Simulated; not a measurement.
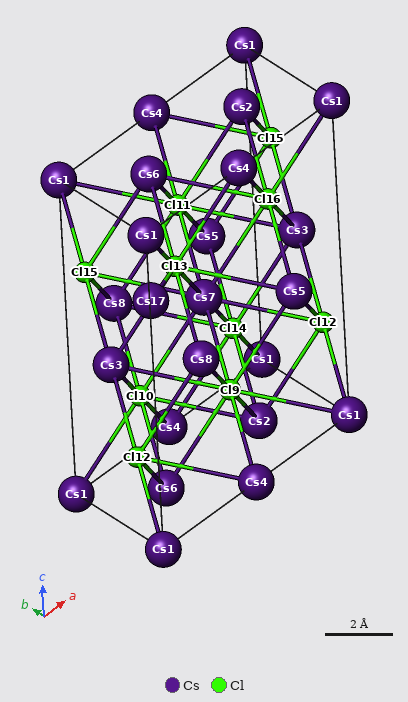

*The structure as given in the input (ball-and-stick view of the cell of the calculation, seen slightly off an axis; atoms are numbered from 1 in the order of the input). An atom can appear more than once, as a periodic image.*

## Cs$_{9}$Cl$_{8}$: geometry relaxation (part 1 of 3)

System: Cs$_{9}$Cl$_{8}$ (defect cell, 17 atoms in the cell).
Method: DFT PBE, scalar-relativistic, plane waves, PAW, spin-polarised.

The structure derives from a Materials Project entry. It belongs to a series of runs on one base structure; here: Cs interstitial, charge +0, atoms relaxed. Figures and captions count atoms from 1; the log counts them from 0 in places.

## What the program printed
```
Engine: dft, x86_64-unknown-linux-gnu
Pseudopotentials: kind: paw
Pseudopotential: Cs, paw, valence charge 9, recommended cutoff 420 eV (normal), Cs.paw
Pseudopotential: Cl, paw, valence charge 7, recommended cutoff 420 eV (normal), Cl.paw
Functional definition: PBE
  parameter kappa = 0.804
  parameter beta = 0.06672455060314922
  exchange = pbe_x(kappa = kappa, mu = beta*pi^2/3)
  correlation = pbe_c(beta = beta)
Crystal: 17 atoms, lattice volume = 593.945 Å³
Basis set: ecut = 420 eV, 11619 PW (Γ), exchange–correlation on 120×128×128 points (8 copies of the dense FFT grid, shifted against one another)
Bands: 86, of which v1, the nominal top of the filled ones, is band 69 counted from 1 (68 counted from 0)
Symmetry: 1 space group operations
Space group: P1 (ITA 1), of the structure as read, at distance tolerance 8.4e-5 Å
Magnetic group: BNS 1.1 (UNI 1), of the structure as read, at distance tolerance 8.4e-5 Å
k-points: 8
Non-local potential: Cs, projectors of the file, l = 0: 3, l = 1: 2, l = 2: 2, l = 3: 2
Non-local potential: Cl, projectors of the file, l = 0: 2, l = 1: 2, l = 2: 2
PAW form: soft (Blöchl's): semilocal exchange-correlation on the pseudo side does not see the compensation charge
PAW one-centre angular grid: Cs, 194 points (default); XC on 64 Gauss nodes
PAW one-centre angular grid: Cl, 110 points (default); XC on 64 Gauss nodes
Initial density: superposition of atomic densities (chi_scale 0.1, normalization cell, long waves kept (reshape's long-wave potential 0.07 eV rms))
Starting moments: Σ|m| = 1 μB on 1 of 17 sites
Initial wavefunctions: pseudopotential atomic-orbital guess
Functional: x = pbe(κ = 0.804, μ = 0.2195149727645171), c = pbe(β = 0.06672455060314922)
SCF iter   1: F=—  HF=-59699.204571 eV  |F-HF|=—  |Δ(HF+E_count)|=         —  Δρ=2.66e-2 (↑2.53e-2 ↓2.66e-2)  dr2=4.69e1  dr2_m=1.06e-1  M=1.000 μB ∫|m|=1.036 μB  β_m=0.30  ethr=3.10e-3  ⟨swp⟩=12.2  Hψ=8604  notcnv=0  defer=27
preconditioner: auto → Resta (q_TF=auto, 2.137 Å⁻¹)  ε∞=3.7  [insulator: Δε(μ)=0.029 eV  Ē_g=9.815 eV  σ=0.020 eV  W_gap=0.51  n_scr=98 (ndim 8)  ℏωp=16.2 eV  f_vac=0.000  D(μ)=12.64/eV (n_scr^D=70)  ε∞_Penn≈3.7]
spin=Collinear: Resta preconditioning applied to the charge; magnetization (m = ρ↑ − ρ↓) channel mixes plain (no charge-response kernel on spin).
SCF iter   2: F=—  HF=-59689.973168 eV  |F-HF|=—  |Δ(HF+E_count)|=    9.23e0  Δρ=1.31e-2 (↑1.19e-2 ↓1.31e-2)  dr2=1.14e1  dr2_m=5.75e-2  M=0.996 μB ∫|m|=1.014 μB  β_m=0.30  ethr=3.10e-3  ⟨swp⟩=4.1  Hψ=2792  notcnv=0  defer=184
SCF iter   3: F=—  HF=-59686.876335 eV  |F-HF|=—  |Δ(HF+E_count)|=    3.10e0  Δρ=4.83e-3 (↑4.18e-3 ↓4.83e-3)  dr2=7.39e-1  dr2_m=4.03e-2  M=0.519 μB ∫|m|=0.550 μB  β_m=0.30  ethr=3.10e-3  ⟨swp⟩=4.0  Hψ=2651  notcnv=0  defer=186
SCF iter   4: F=—  HF=-59686.690115 eV  |F-HF|=—  |Δ(HF+E_count)|=   1.86e-1  Δρ=3.54e-3 (↑3.54e-3 ↓2.93e-3)  dr2=2.08e-1  dr2_m=2.31e-2  M=0.491 μB ∫|m|=0.513 μB  β_m=0.30  ethr=5.39e-4  ⟨swp⟩=3.6  Hψ=2957  notcnv=0  defer=186
SCF iter   5: F=—  HF=-59686.663868 eV  |F-HF|=—  |Δ(HF+E_count)|=   2.62e-2  Δρ=1.67e-3 (↑1.67e-3 ↓1.62e-3)  dr2=1.31e-2  dr2_m=1.12e-2  M=0.488 μB ∫|m|=0.512 μB  β_m=0.30  ethr=1.52e-4  ⟨swp⟩=3.2  Hψ=2314  notcnv=0  defer=186
SCF iter   6: F=—  HF=-59686.675378 eV  |F-HF|=—  |Δ(HF+E_count)|=   1.15e-2  Δρ=1.11e-3 (↑1.08e-3 ↓1.11e-3)  dr2=3.14e-3  dr2_m=5.83e-3  M=0.479 μB ∫|m|=0.502 μB  β_m=0.30  ethr=9.55e-6  ⟨swp⟩=2.2  Hψ=2302  notcnv=0  defer=186
SCF iter   7: F=—  HF=-59686.680868 eV  |F-HF|=—  |Δ(HF+E_count)|=   5.49e-3  Δρ=7.86e-4 (↑7.86e-4 ↓7.58e-4)  dr2=4.55e-4  dr2_m=3.15e-3  M=0.462 μB ∫|m|=0.485 μB  β_m=0.30  ethr=2.29e-6  ⟨swp⟩=2.1  Hψ=2254  notcnv=0  defer=186
Mixer restart at iter 7: flushing history
spin-set hold released at iteration 7 (site moments contracting): the magnetisation degrees of freedom join the quasi-Newton model from the next iteration; the mixer history was flushed
SCF iter   8: F=—  HF=-59686.682555 eV  |F-HF|=—  |Δ(HF+E_count)|=   1.69e-3  Δρ=5.85e-4 (↑5.85e-4 ↓5.58e-4)  dr2=2.54e-4  dr2_m=1.73e-3  M=0.446 μB ∫|m|=0.469 μB  β_m=0.65  ethr=3.32e-7  ⟨swp⟩=2.1  Hψ=2294  notcnv=0  defer=186
SCF iter   9: F=—  HF=-59686.685534 eV  |F-HF|=—  |Δ(HF+E_count)|=   2.98e-3  Δρ=2.25e-4 (↑2.25e-4 ↓2.00e-4)  dr2=1.09e-4  dr2_m=2.38e-4  M=0.331 μB ∫|m|=0.359 μB  β_m=0.82  ethr=1.85e-7  ⟨swp⟩=3.4  Hψ=3178  notcnv=0  defer=186
SCF iter  10: F=—  HF=-59686.687496 eV  |F-HF|=—  |Δ(HF+E_count)|=   1.96e-3  Δρ=2.61e-4 (↑2.61e-4 ↓2.14e-4)  dr2=1.60e-4  dr2_m=2.96e-4  M=0.252 μB ∫|m|=0.282 μB  β_m=0.82  ethr=7.98e-8  ⟨swp⟩=2.9  Hψ=2604  notcnv=0  defer=186
SCF iter  11: F=—  HF=-59686.689912 eV  |F-HF|=—  |Δ(HF+E_count)|=   2.42e-3  Δρ=1.64e-4 (↑1.64e-4 ↓1.27e-4)  dr2=5.68e-4  dr2_m=4.89e-5  M=0.183 μB ∫|m|=0.207 μB  β_m=0.91  ethr=7.98e-8  ⟨swp⟩=3.7  Hψ=3910  notcnv=0  defer=186
SCF iter  12: F=—  HF=-59686.690414 eV  |F-HF|=—  |Δ(HF+E_count)|=   5.02e-4  Δρ=2.20e-4 (↑1.46e-4 ↓2.20e-4)  dr2=8.46e-4  dr2_m=8.17e-5  M=0.115 μB ∫|m|=0.145 μB  β_m=0.51  ethr=7.98e-8  ⟨swp⟩=3.1  Hψ=2701  notcnv=0  defer=186
SCF iter  13: F=-59686.692546 eV  HF=-59686.692147 eV  |F-HF|=4.00e-4  |Δ(HF+E_count)|=   1.73e-3  Δρ=1.80e-4 (↑1.21e-4 ↓1.80e-4)  dr2=3.69e-4  dr2_m=8.27e-5  M=0.012 μB ∫|m|=0.059 μB  β_m=0.87  ethr=7.98e-8  ⟨swp⟩=3.7  Hψ=3114  notcnv=0  defer=186
SCF iter  14: F=-59686.692789 eV  HF=-59686.692428 eV  |F-HF|=3.62e-4  |Δ(HF+E_count)|=   2.81e-4  Δρ=1.75e-4 (↑1.39e-4 ↓1.75e-4)  dr2=1.85e-4  dr2_m=1.06e-4  M=-0.007 μB ∫|m|=0.021 μB  β_m=0.95  ethr=7.98e-8  ⟨swp⟩=3.8  Hψ=3653  notcnv=0  defer=186
SCF iter  15: F=-59686.692963 eV  HF=-59686.692952 eV  |F-HF|=1.11e-5  |Δ(HF+E_count)|=   5.24e-4  Δρ=2.49e-5 (↑2.49e-5 ↓2.29e-5)  dr2=4.32e-6  dr2_m=2.78e-6  M=-0.000 μB ∫|m|=0.014 μB  β_m=0.97  ethr=7.98e-8  ⟨swp⟩=3.6  Hψ=2831  notcnv=0  defer=182
SCF iter  16: F=-59686.692970 eV  HF=-59686.692957 eV  |F-HF|=1.29e-5  |Δ(HF+E_count)|=   5.80e-6  Δρ=3.23e-5 (↑2.50e-5 ↓3.23e-5)  dr2=5.77e-6  dr2_m=3.61e-6  M=-0.001 μB ∫|m|=0.005 μB  β_m=0.97  ethr=3.15e-9  ⟨swp⟩=25.5  Hψ=15805  notcnv=0
SCF iter  17: F=-59686.692975 eV  HF=-59686.692971 eV  |F-HF|=3.82e-6  |Δ(HF+E_count)|=   1.36e-5  Δρ=1.93e-5 (↑1.46e-5 ↓1.93e-5)  dr2=2.85e-6  dr2_m=1.15e-6  M=-0.000 μB ∫|m|=0.003 μB  β_m=0.98  ethr=3.15e-9  ⟨swp⟩=13.2  Hψ=11414  notcnv=0
SCF iter  18: F=-59686.692977 eV  HF=-59686.692976 eV  |F-HF|=1.63e-7  |Δ(HF+E_count)|=   5.42e-6  Δρ=2.88e-6 (↑2.86e-6 ↓2.88e-6)  dr2=1.05e-8  dr2_m=4.33e-8  M=0.000 μB ∫|m|=0.002 μB  β_m=0.99  ethr=2.08e-9  ⟨swp⟩=13.2  Hψ=11411  notcnv=0
SCF iter  19: F=-59686.692977 eV  HF=-59686.692977 eV  |F-HF|=4.57e-8  |Δ(HF+E_count)|=   2.47e-7  Δρ=1.64e-6 (↑1.45e-6 ↓1.64e-6)  dr2=9.03e-9  dr2_m=1.20e-8  M=0.000 μB ∫|m|=0.001 μB  ethr=7.67e-12  ⟨swp⟩=9.1  Hψ=8962  notcnv=0
at 1 of the mixer's solves, the last at iteration 12, it left a direction of its history that read negative out of its fit and stepped the other way along it
WARN: the starting moments were not kept: the SCF closed with an absolute magnetisation of 9.9e-4 μB, where they sum to 1 μB in size (1 site). That is at most 0.1 of that sum. Measured as dr2_m measures the in/out step, that magnetisation stands 2.5e-8 eV from none, at or under the dr2_threshold of 1.0e-5 eV: it is no larger than a step whose dr2_m would equal this threshold. The system may hold no moment; this SCF shows only that its start led to no more than that. To try another start: raise the starting moments (crystal.atoms[].spin, magnetization.per_species, magnetization.initial_magnetization, or on a non-collinear deck that types none of these the spinor_matrix: blocks that start its atoms; where the total moment is fixed, keep their sum and leave initial_magnetization as it is; typed ones take the place of any that the run laid by itself, positive ones on a crystal's lanthanoids without a Hubbard term where scf.initial_density.shell_occupations: [] is typed) or, if the notice of its spin-set hold's release reads "site moments contracting" or "site moments show no strong build", lengthen the hold (scf.mixing.spin_hold: { on: { confirm: 4 } }). Each may lead to a state that holds a moment. A second SCF, from the converged charge density, with the starting moments and any scf.initial_density.shell_occupations laid on it anew, would have followed, and was not run: the deck does not ask for one (magnetization.retry_lost_moments is false, the default). To let it run, set magnetization.retry_lost_moments: true and run the deck again, where that key's refused combinations let it; where memory then withholds it, that run's warning says so.
SCF 1 converged in 19 iterations: F = -59686.692977 eV  dr2 = 9.03e-9
  greatest PAW one-centre occupation: 0.933 electrons in one spin orbital (limit 2), on the Cs atom at site 16 (counted from 0), in its partial waves of l = 0
relax step   1: F+E_penalty+E_count = -59686.69297672 eV  Δ(F+E_penalty+E_count) = +0.000e0 eV  max|allowed force component| = 1.579e1 eV/Å  Δτ_max = 0.0000 Å  (19 SCF iters, dr2 threshold 1.00e-5 eV, accepted)
Initial density: handed on by an earlier stage of this run
Starting moments: Σ|m| = 1 μB on 1 of 17 sites; this step starts from the density that it was given
Initial wavefunctions: those handed on with the density
iter 1 solved again at ethr=2.74e-4 eV; its pass at ethr=3.10e-3 eV (dr2=3.75e-1 eV) is discarded
SCF iter   1: F=—  HF=-59692.630931 eV  |F-HF|=—  |Δ(HF+E_count)|=         —  Δρ=2.59e-3 (↑2.23e-3 ↓2.59e-3)  dr2=3.57e-1  dr2_m=1.27e-3  M=-0.002 μB ∫|m|=0.022 μB  β_m=0.30  ethr=2.74e-4  ⟨swp⟩=1.4  Hψ=6259  notcnv=0  defer=168
preconditioner: auto → Resta (q_TF=auto, 2.137 Å⁻¹)  ε∞=3.4  [insulator: Δε(μ)=0.048 eV  Ē_g=9.964 eV  σ=0.020 eV  W_gap=0.91  n_scr=98 (ndim 8)  ℏωp=15.5 eV  f_vac=0.000  D(μ)=3.08/eV (n_scr^D=12)  ε∞_Penn≈3.4]
spin=Collinear: Resta preconditioning applied to the charge; magnetization (m = ρ↑ − ρ↓) channel mixes plain (no charge-response kernel on spin).
SCF iter   2: F=—  HF=-59692.557632 eV  |F-HF|=—  |Δ(HF+E_count)|=   7.33e-2  Δρ=1.66e-3 (↑1.40e-3 ↓1.66e-3)  dr2=1.31e-1  dr2_m=7.07e-4  M=-0.000 μB ∫|m|=0.017 μB  β_m=0.53  ethr=2.60e-4  ⟨swp⟩=3.0  Hψ=1836  notcnv=0  defer=168
SCF iter   3: F=—  HF=-59692.518962 eV  |F-HF|=—  |Δ(HF+E_count)|=   3.87e-2  Δρ=3.07e-4 (↑3.07e-4 ↓3.03e-4)  dr2=2.05e-3  dr2_m=5.37e-5  M=-0.000 μB ∫|m|=0.007 μB  β_m=0.72  ethr=9.57e-5  ⟨swp⟩=4.0  Hψ=2556  notcnv=0  defer=177
SCF iter   4: F=—  HF=-59692.519116 eV  |F-HF|=—  |Δ(HF+E_count)|=   1.54e-4  Δρ=6.17e-5 (↑5.90e-5 ↓6.17e-5)  dr2=1.61e-4  dr2_m=1.72e-6  M=-0.000 μB ∫|m|=0.003 μB  β_m=0.82  ethr=1.50e-6  ⟨swp⟩=2.2  Hψ=2610  notcnv=0  defer=180
SCF iter   5: F=-59692.519178 eV  HF=-59692.519171 eV  |F-HF|=6.75e-6  |Δ(HF+E_count)|=   5.47e-5  Δρ=1.79e-5 (↑1.79e-5 ↓1.76e-5)  dr2=1.09e-5  dr2_m=2.29e-8  M=0.000 μB ∫|m|=0.001 μB  ethr=7.30e-8  ⟨swp⟩=19.9  Hψ=14010  notcnv=0
the starting moments were not kept: the SCF closed with an absolute magnetisation of 1.4e-3 μB, where they sum to 1 μB in size (1 site). That is at most 0.1 of that sum. Measured as dr2_m measures the in/out step, that magnetisation stands 4.8e-8 eV from none, at or under the dr2_threshold of 1.0e-4 eV: it is no larger than a step whose dr2_m would equal this threshold.
SCF 2 converged in 5 iterations: F = -59692.519178 eV  dr2 = 1.09e-5
  greatest PAW one-centre occupation: 0.930 electrons in one spin orbital (limit 2), on the Cs atom at site 16 (counted from 0), in its partial waves of l = 0
relax step   2: F+E_penalty+E_count = -59692.51917756 eV  Δ(F+E_penalty+E_count) = -5.826e0 eV  max|allowed force component| = 7.040e0 eV/Å  Δτ_max = 0.1994 Å  (5 SCF iters, dr2 threshold 1.00e-4 eV, accepted)
[... from here on the SCF iterations and repeated set-up lines of each step are left out, up to the last step ...]
SCF 3 converged in 5 iterations: F = -59696.560296 eV  dr2 = 7.90e-6
relax step   3: F+E_penalty+E_count = -59696.56029620 eV  Δ(F+E_penalty+E_count) = -4.041e0 eV  max|allowed force component| = 3.896e0 eV/Å  Δτ_max = 0.1950 Å  (5 SCF iters, dr2 threshold 1.00e-4 eV, accepted)
SCF 4 converged in 13 iterations: F = -59698.709884 eV  dr2 = 7.55e-6
relax step   4: F+E_penalty+E_count = -59698.70988397 eV  Δ(F+E_penalty+E_count) = -2.150e0 eV  max|allowed force component| = 1.709e0 eV/Å  Δτ_max = 0.1962 Å  (13 SCF iters, dr2 threshold 1.00e-4 eV, accepted)
SCF 5 converged in 10 iterations: F = -59699.599187 eV  dr2 = 3.78e-8
relax step   5: F+E_penalty+E_count = -59699.59918657 eV  Δ(F+E_penalty+E_count) = -8.893e-1 eV  max|allowed force component| = 8.410e-1 eV/Å  Δτ_max = 0.2000 Å  (10 SCF iters, accepted)
SCF 6 converged in 13 iterations: F = -59699.955614 eV  dr2 = 2.66e-9
relax step   6: F+E_penalty+E_count = -59699.95561418 eV  Δ(F+E_penalty+E_count) = -3.564e-1 eV  max|allowed force component| = 3.724e-1 eV/Å  Δτ_max = 0.2000 Å  (13 SCF iters, accepted)
SCF 7 converged in 9 iterations: F = -59700.067255 eV  dr2 = 1.62e-9
relax step   7: F+E_penalty+E_count = -59700.06725493 eV  Δ(F+E_penalty+E_count) = -1.116e-1 eV  max|allowed force component| = 2.146e-1 eV/Å  Δτ_max = 0.1972 Å  (9 SCF iters, accepted)
SCF 8 converged in 13 iterations: F = -59700.114734 eV  dr2 = 3.36e-10
relax step   8: F+E_penalty+E_count = -59700.11473377 eV  Δ(F+E_penalty+E_count) = -4.748e-2 eV  max|allowed force component| = 1.285e-1 eV/Å  Δτ_max = 0.1178 Å  (13 SCF iters, accepted)
SCF 9 converged in 8 iterations: F = -59700.196971 eV  dr2 = 1.96e-8
relax step   9: F+E_penalty+E_count = -59700.19697067 eV  Δ(F+E_penalty+E_count) = -8.224e-2 eV  max|allowed force component| = 1.491e-1 eV/Å  Δτ_max = 0.2000 Å  (8 SCF iters, accepted)
SCF 10 converged in 9 iterations: F = -59700.230796 eV  dr2 = 4.80e-10
relax step  10: F+E_penalty+E_count = -59700.23079625 eV  Δ(F+E_penalty+E_count) = -3.383e-2 eV  max|allowed force component| = 5.621e-2 eV/Å  Δτ_max = 0.2000 Å  (9 SCF iters, accepted)
SCF 11 converged in 8 iterations: F = -59700.233422 eV  dr2 = 3.17e-9
relax step  11: F+E_penalty+E_count = -59700.23342172 eV  Δ(F+E_penalty+E_count) = -2.625e-3 eV  max|allowed force component| = 4.216e-2 eV/Å  Δτ_max = 0.0775 Å  (8 SCF iters, accepted)
SCF 12 converged in 8 iterations: F = -59700.254324 eV  dr2 = 1.32e-8
relax step  12: F+E_penalty+E_count = -59700.25432390 eV  Δ(F+E_penalty+E_count) = -2.090e-2 eV  max|allowed force component| = 7.640e-2 eV/Å  Δτ_max = 0.1220 Å  (8 SCF iters, accepted)
SCF 13 converged in 8 iterations: F = -59700.323239 eV  dr2 = 1.90e-8
relax step  13: F+E_penalty+E_count = -59700.32323945 eV  Δ(F+E_penalty+E_count) = -6.892e-2 eV  max|allowed force component| = 1.025e-1 eV/Å  Δτ_max = 0.2000 Å  (8 SCF iters, accepted)
SCF 14 converged in 9 iterations: F = -59700.387051 eV  dr2 = 1.03e-9
relax step  14: F+E_penalty+E_count = -59700.38705106 eV  Δ(F+E_penalty+E_count) = -6.381e-2 eV  max|allowed force component| = 1.159e-1 eV/Å  Δτ_max = 0.1943 Å  (9 SCF iters, accepted)
SCF 15 converged in 9 iterations: F = -59700.392842 eV  dr2 = 2.82e-9
relax step  15: F+E_penalty+E_count = -59700.39284234 eV  Δ(F+E_penalty+E_count) = -5.791e-3 eV  max|allowed force component| = 1.216e-1 eV/Å  Δτ_max = 0.1990 Å  (9 SCF iters, accepted)
SCF 16 converged in 10 iterations: F = -59700.441196 eV  dr2 = 1.24e-9
relax step  16: F+E_penalty+E_count = -59700.44119602 eV  Δ(F+E_penalty+E_count) = -4.835e-2 eV  max|allowed force component| = 7.777e-2 eV/Å  Δτ_max = 0.2000 Å  (10 SCF iters, accepted)
SCF 17 converged in 9 iterations: F = -59700.443680 eV  dr2 = 3.66e-9
```

Time and hardware: the PBE relaxation behind this (17 atoms in its input) took 4.9 min (wall time) on 4 threads of Intel Xeon Platinum 8488C (Sapphire Rapids), with a peak memory of 2 GiB. The command was `dft run input.yaml --threads 4 --pin off --max-ram 8192MiB --backend cpu --events-out ev --progress --plain --runs-dir out`. The host was shared, and the program was a development build.
